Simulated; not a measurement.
**AlNi: single-point calculation**

- system: AlNi (Pm-3m, 2 atoms in the cell)
- method: DFT LDA, scalar-relativistic, plane waves, PAW, no spin polarisation

The structure derives from an entry of the Crystallography Open Database. It belongs to a series of runs on one base structure; here: bands on a fine mesh, Fermi surface. Figures and captions count atoms from 1; the log counts them from 0 in places.

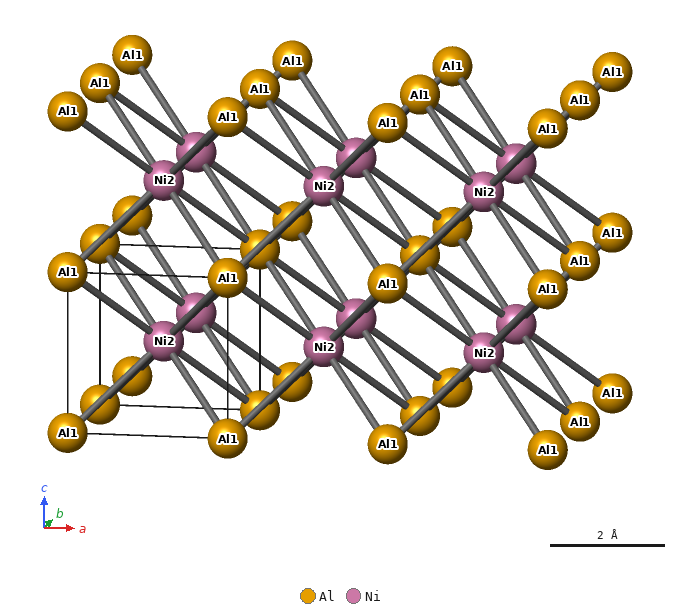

Figure 1. The structure (ball-and-stick view of the cell of the calculation, repeated 3 × 2 × 2, seen slightly off an axis; atoms are numbered from 1 in the order of the input).

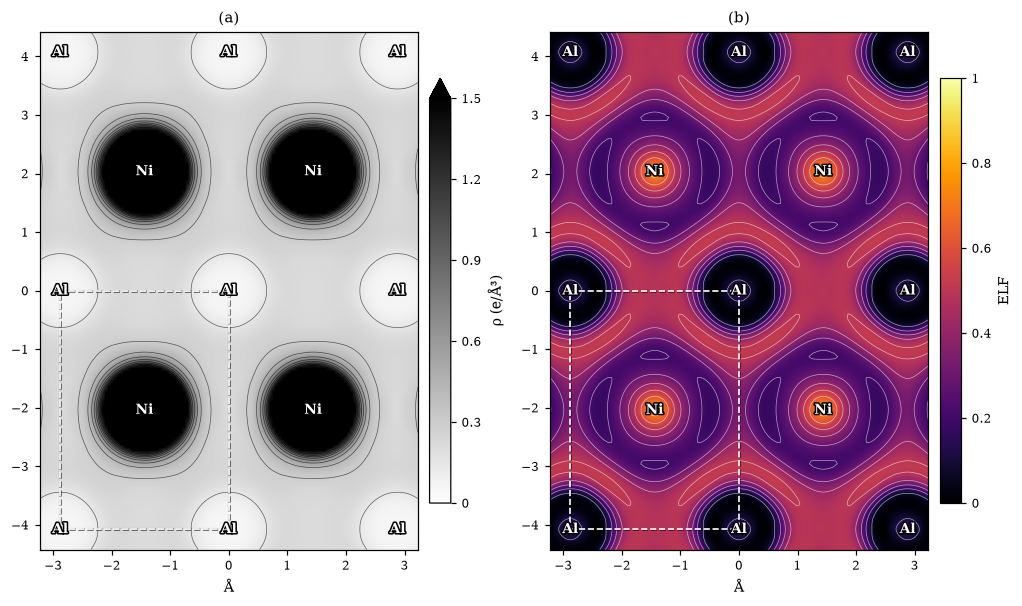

Figure 2. (a) valence charge density (pseudo); (b) ELF on the (110) plane of the conventional cell. Atoms in the plane: Al and Ni. Away from the nuclei the density in this plane falls to 0.21 e/Å³ at its lowest. The strong features right at Ni lie inside the PAW spheres (semicore, d or f shells) and say nothing about bonding. Core electrons are frozen (PAW), so the fields are smoothed inside the atomic spheres.

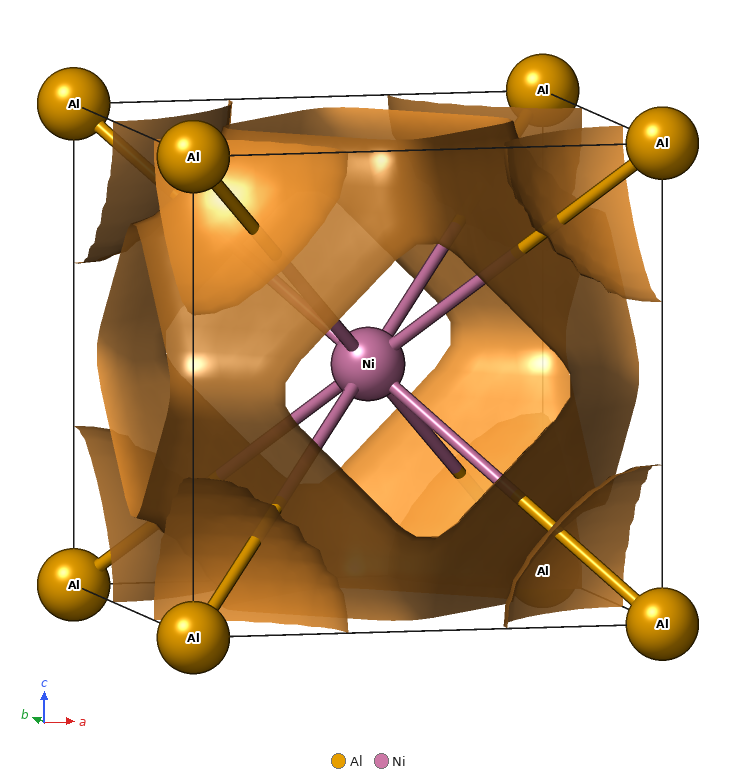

Figure 3. Isosurface of the electron localisation function at 0.45 (orange), seen at an oblique angle. Core shells and regions of very low density are left out. Sticks mark near contacts. The outline is the cell set on symmetry axes. Along the contacts the grid gives the following. Al–Ni (2.50 Å): the ELF is about 0.40 at the midpoint (nearly free electrons, as in a simple metal).

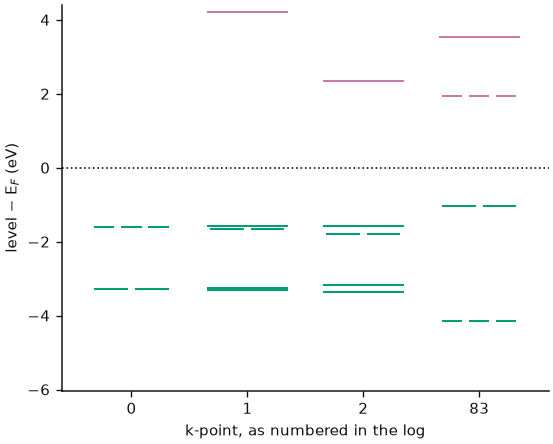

Figure 4. Kohn–Sham levels near the Fermi level (dotted) at the few k-points that the log prints; levels within 0.02 eV of each other stand side by side. The system is metallic on the full mesh.

The input and output of the run follow.

Input file
```yaml
crystal:
  lattice:
    - [2.8810014521, 0.0, 0.0]
    - [0.0, 2.8810014521, 0.0]
    - [0.0, 0.0, 2.8810014521]
  atoms:
    - { symbol: Al, position: [0.0, 0.0, 0.0] }
    - { symbol: Ni, position: [0.5, 0.5, 0.5] }
basis:
  ecutwfc: 420
  ecutrho_ratio: 4
kpoints:
  mp_grid: { grid: [12, 12, 12] }
hamiltonian:
  xc: lda
scf:
  occupations: { method: gaussian, width: 0.05 }
output:
  forces: true
  stress: true
  eigenvalues: true
  eigenstates:
    nscf_kmesh: { grid: [20, 20, 20] }
    de_dk: true
    e_range: [-2.5, 2.5]
  write_density: true
  write_potential: true
  elf: true
  volumetric_format: npy
```

Run as:
```bash
dft run input.yaml --threads 4 --pin off --max-ram 9216MiB --backend cpu --events-out ev --progress --plain --runs-dir out
```

What the program printed
```
Engine: dft, aarch64-unknown-linux-gnu
Pseudopotentials: kind: paw
Pseudopotential: Al, paw, valence charge 3, recommended cutoff 420 eV (normal), Al.paw
Pseudopotential: Ni, paw, valence charge 18, recommended cutoff 420 eV (normal), Ni.paw
Functional definition: SPW92
  exchange = slater_x
  correlation = pw_c
Crystal: 2 atoms, lattice volume = 23.913 Å³
Basis set: ecut = 420 eV, 461 PW (Γ)
Bands: 15, of which v1, the nominal top of the filled ones, is band 11 counted from 1 (10 counted from 0)
Symmetry: 48 space group operations
Space group: Pm-3m (ITA 221), of the structure as read, at distance tolerance 2.9e-5 Å
k-points: 84 of 1728
Non-local potential: Al, projectors of the file, l = 0: 2, l = 1: 2, l = 2: 1
Non-local potential: Ni, projectors of the file, l = 0: 3, l = 1: 2, l = 2: 3, l = 3: 1
PAW form: soft (Blöchl's): semilocal exchange-correlation on the pseudo side does not see the compensation charge
PAW frozen core: Al, regenerated for the run's functional, and the local potential with it (the file was generated under x = pbe(κ = 0.804, μ = 0.2195149727645171), c = pbe(β = 0.06672455060314922))
PAW frozen core: Ni, regenerated for the run's functional, and the local potential with it (the file was generated under x = pbe(κ = 0.804, μ = 0.2195149727645171), c = pbe(β = 0.06672455060314922))
PAW one-centre angular grid: Al, 110 points (default); XC on 64 Gauss nodes
PAW one-centre angular grid: Ni, 590 points (default); XC on 64 Gauss nodes
Initial density: superposition of atomic densities (neutral atoms: chi_scale 0, normalization atom), corrected by the library's trained network
Initial wavefunctions: pseudopotential atomic-orbital guess
Functional: x = slater, c = lda
SCF iter   1: F=—  HF=-6287.632855 eV  |F-HF|=—  |Δ(HF+E_count)|=         —  Δρ=1.37e-2  dr2=1.86e-2  ethr=1.77e-3  ⟨swp⟩=4.8  Hψ=5836  notcnv=0
preconditioner: auto → none  [metal: Δε(μ)=0.017 eV  Ē_g=9.610 eV  σ=0.050 eV  W_gap=0.19  n_scr=6 (ndim 8)  ℏωp=27.4 eV  f_vac=0.000  D(μ)=0.83/eV (n_scr^D=6)  sad-step TF]
SCF iter   2: F=—  HF=-6287.629445 eV  |F-HF|=—  |Δ(HF+E_count)|=   3.41e-3  Δρ=3.18e-3  dr2=9.28e-4  ethr=8.85e-5  ⟨swp⟩=3.0  Hψ=2798  notcnv=0  defer=37
SCF iter   3: F=—  HF=-6287.629298 eV  |F-HF|=—  |Δ(HF+E_count)|=   1.47e-4  Δρ=9.46e-4  dr2=1.31e-4  ethr=4.42e-6  ⟨swp⟩=1.0  Hψ=1228  notcnv=0  defer=37
SCF iter   4: F=—  HF=-6287.629271 eV  |F-HF|=—  |Δ(HF+E_count)|=   2.73e-5  Δρ=7.85e-5  dr2=1.28e-6  ethr=6.23e-7  ⟨swp⟩=1.1  Hψ=1235  notcnv=0  defer=37
SCF iter   5: F=—  HF=-6287.629284 eV  |F-HF|=—  |Δ(HF+E_count)|=   1.30e-5  Δρ=6.19e-6  dr2=3.80e-9  ethr=6.09e-9  ⟨swp⟩=2.3  Hψ=1986  notcnv=0  defer=37
SCF iter   6: F=—  HF=-6287.629284 eV  |F-HF|=—  |Δ(HF+E_count)|=  3.43e-10  Δρ=4.98e-7  dr2=3.31e-11  ethr=1.81e-11  ⟨swp⟩=2.1  Hψ=1777  notcnv=0  defer=37
SCF iter   7: F=-6287.629284 eV  HF=-6287.629284 eV  |F-HF|=0.00e0  |Δ(HF+E_count)|=  8.19e-12  Δρ=6.90e-8  dr2=5.37e-13  ethr=1.00e-12  ⟨swp⟩=6.5  Hψ=5407  notcnv=0
SCF 1 converged in 7 iterations: F = -6287.629284 eV  dr2 = 5.37e-13
  greatest PAW one-centre occupation: 1.002 electrons in one spin orbital (limit 2), on the Ni atom at site 1 (counted from 0), in its partial waves of l = 1
NSCF: frozen V_eff on 286 k-points
SCF converged after 7 iterations
Free energy (F): -6287.629284 eV
Harris-Foulkes:  -6287.629284 eV  (|F-HF|=0.00e0)
Internal energy: -6287.628259 eV  (E = F + TS)
E sigma→0 (E₀):  -6287.628772 eV
Entropy (-TS):   -0.001025 eV (-0.513 meV/atom)
Fermi energy:    13.685665 eV
--- Per-component energies (eV) ---
  E_band       = -339.365642
  E_kinetic    = 311.934628
  E_local      = -4451.069990  (includes V_loc(G=0)·N_el)
  E_nonlocal   = 651.424617
  E_hartree    = 1912.504506
  E_xc         = -125.652751
  E_vxc        = -141.055217  (∫ρ·V_xc dr)
  E_paw        = -2009.646446  (= ΣΔE_a)
  E_vpaw       = -535.609147  (= ΣTr[D̂ρ^β])
  E_aug_tail   = 0.000417  (compensation charges beyond the density's cutoff)
  E_ewald      = -2577.613076
  E_core_change = 0.489837  (= ΣΔE_core)
  E_smearing   = -0.001025  (= −TS)
  E_closure    = -0.000000  (closes the sum)
  Σ components = -6287.629284   (vs F -6287.629284, Δ=0.00e0)
--- Forces (eV/Å), atoms counted from 1 ---
  atom   1  Al    -0.00000000    -0.00000000    -0.00000000
  atom   2  Ni     0.00000000    -0.00000000    -0.00000000
  max |Σ_I F_I| component: 2.92e-29 eV/Å
--- Stress (GPa, compression-positive) ---
       -8.449364       0.000000       0.000000
        0.000000      -8.449364       0.000000
        0.000000       0.000000      -8.449364
  P = ⅓ Tr σ = -8.4494 GPa (-84.494 kbar)
--- Band table (eV; the first three rows and the last of 84) ---
  k-point 0: bands = ["-88.8412", "-49.6727", "-49.6727", "-49.6727", "2.5309", "10.3989", "10.3989", "12.0948", "12.0948", "12.0948", "19.0956", "19.0956", "19.0956", "21.8256", "21.8256"]
  k-point 1: bands = ["-88.8411", "-49.6743", "-49.6726", "-49.6726", "2.6587", "10.3896", "10.4286", "12.0391", "12.0391", "12.1008", "17.8878", "19.2637", "19.2637", "21.8320", "22.8876"]
  k-point 2: bands = ["-88.8408", "-49.6787", "-49.6723", "-49.6723", "3.0397", "10.3158", "10.5111", "11.8944", "11.8944", "12.1173", "16.0391", "19.7470", "19.7470", "21.8507", "24.2348"]
  k-point 83: bands = ["-88.8368", "-49.6921", "-49.6921", "-49.6921", "9.5441", "9.5441", "9.5441", "12.6561", "12.6561", "15.6399", "15.6399", "15.6399", "17.2232", "18.1484", "18.1484"]
--- Fermi surface from the table of eigenstates, both spin states counted (twice the sheets' area in a run without spin) ---
  How far the three rows differ hints at the mesh's error and does not bound it.
  reading                E - E_F (eV)   area (Å⁻²)  resistivity times mean free path along x, y, z (Ω·m²), under one mean free path over the surface
  by tetrahedra               -0.0346       41.917  7.2934e-16  7.2934e-16  7.2934e-16
  by the states' slopes  not read: the table lacks a row of a band that the level cuts (widen output.eigenstates.e_range, raise output.eigenstates.top_band)
  on every second point       -0.0097       41.192  7.4217e-16  7.4217e-16  7.4217e-16
```

Results in brief

| quantity | value |
| --- | --- |
| outcome | converged |
| space group (tolerance 0.01 Å) | Pm-3m (221) |
| electrons treated | 21 |
| free energy | −6287.6293 eV |
| Fermi energy | 13.686 eV |
| gap on the k-point mesh | none (metallic) |
| pressure | −8.45 GPa |
| largest force (length of the vector) | under 0.001 eV/Å |
| hardware | 4 threads of Arm Neoverse V2, 24 GiB of memory available, shared host |
| wall time | 1.4 s (CPU time 4.7 s) |
| peak memory | 0.34 GiB |

The run has no spin polarisation, so a magnetic state may lie lower. The cell is under a tension of 8.4 GPa at this level, so it is not at its equilibrium volume.
